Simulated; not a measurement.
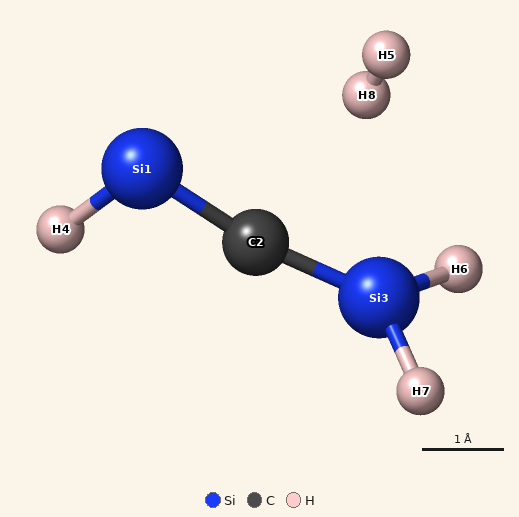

The structure as given in the input (ball-and-stick view, seen at a tilt; atoms are numbered from 1 in the order of the input).

# Single-point calculation of CH5Si2 (charge −1)

System: CH5Si2, charge −1.
Method: RKS PBE-D4/def2-TZVPPD.

The geometry comes from this level: PBE0-D4/def2-TZVPD.

### Input file
```yaml
crystal:
  periodic: [false, false, false]
  atoms:
    - {symbol: Si, position_ang: [-1.266541, -0.248215, -1.309460]}
    - {symbol: C, position_ang: [-0.228484, 0.472421, -0.124560]}
    - {symbol: Si, position_ang: [0.855366, 0.858222, 1.115390]}
    - {symbol: H, position_ang: [-1.817077, 1.050204, -1.950274]}
    - {symbol: H, position_ang: [0.559689, -3.119215, 0.681141]}
    - {symbol: H, position_ang: [0.480337, 1.140843, 2.535280]}
    - {symbol: H, position_ang: [2.315018, 1.129318, 0.935254]}
    - {symbol: H, position_ang: [0.456360, -2.380735, 0.583015]}
basis:
  gaussian: {orbitals: "def2-TZVPPD.json"}
total_charge: -1
hamiltonian: {xc: pbe, dispersion: d4}
```

Launch command:
```bash
dft run in.yaml --threads 2 --pin off --events-out ev --progress --plain --max-ram 4352MiB
```

### Log
```
Functional definition: PBE
  name "PBE"
  cite "Perdew, Burke & Ernzerhof, Phys. Rev. Lett. 77, 3865 (1996) doi:10.1103/PhysRevLett.77.3865"
  parent pbe
  parameter kappa = 0.804
  parameter beta = 0.06672455060314922
  exchange = pbe_x(kappa = kappa, mu = beta*pi^2/3)
  correlation = pbe_c(beta = beta)
1079 factors; their error is unknown
mean field evaluation 1: about -16852.5205 eV, gradient 5.9e1 eV
mean field evaluation 2: about -16782.6302 eV, gradient 1.3e2 eV
mean field evaluation 4: about -16860.8668 eV, gradient 1.6e1 eV
mean field evaluation 8: about -16862.0307 eV, gradient 2.3e-1 eV
mean field evaluation 16: about -16862.0036 eV, gradient 1.8e-4 eV
mean field -16862.00355141 eV, -619.6672010377 hartree, gradient 2.4e-5 eV, S^2 0.000000; 0 other end points of the search recorded, 0 dependent functions left out
reference -16862.00360564 eV, -619.6672030307 hartree; 20, 20 occupied and 198, 198 virtual orbitals, 1079 factors
Total energy: -16862.21615581 eV, -619.6750141055 hartree
```

### Key numbers

```csv
quantity,value
outcome,converged
total energy,−16862.2162 eV
mean-field energy,−16862.0036 eV
dispersion energy,−0.2126 eV
SCF solution under orbital rotations,stable
hardware,"2 threads of Arm Neoverse V2, 23 GiB of memory available, shared host"
wall time,2.5 s (CPU time 4.7 s)
peak memory,0.24 GiB
```
